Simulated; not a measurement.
# The band structure of PbS

Galena (PbS), cubic, space group Fm3̄m (No. 225), with a = 5.931 Å. These bands were taken from a PBE calculation by the program (a plane-wave cutoff of 420 eV and 10 × 10 × 10 k-points). Dots are the computed points. Zero is the top of the valence band.

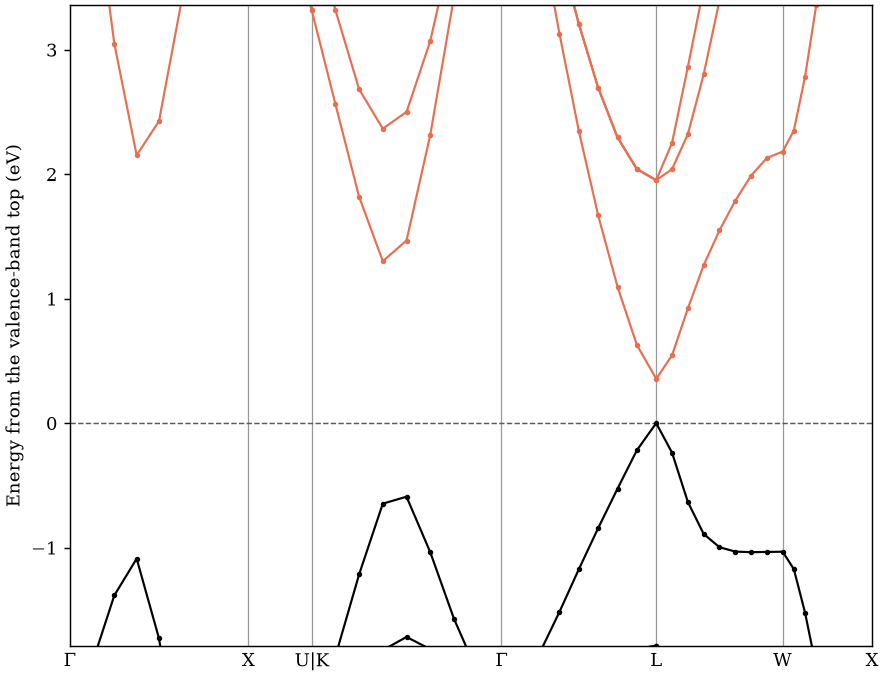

Both band edges lie at L on this path. The gap is 0.36 eV and direct on this path, to within 0.01 eV. No spin–orbit coupling is included, which for Pb changes the bands noticeably.

Wall times of the underlying runs (PBE, PbS, 2 atoms, k-mesh 10×10×10, cutoff 420 eV), all on 4 threads of Arm Neoverse V2, shared host:

| run | dense mesh | wall time |
| --- | --- | --- |
| SCF | – | 0.66 s |
| SCF, dense-mesh levels and bands, from a saved state | 20×20×20 | 2.4 s |
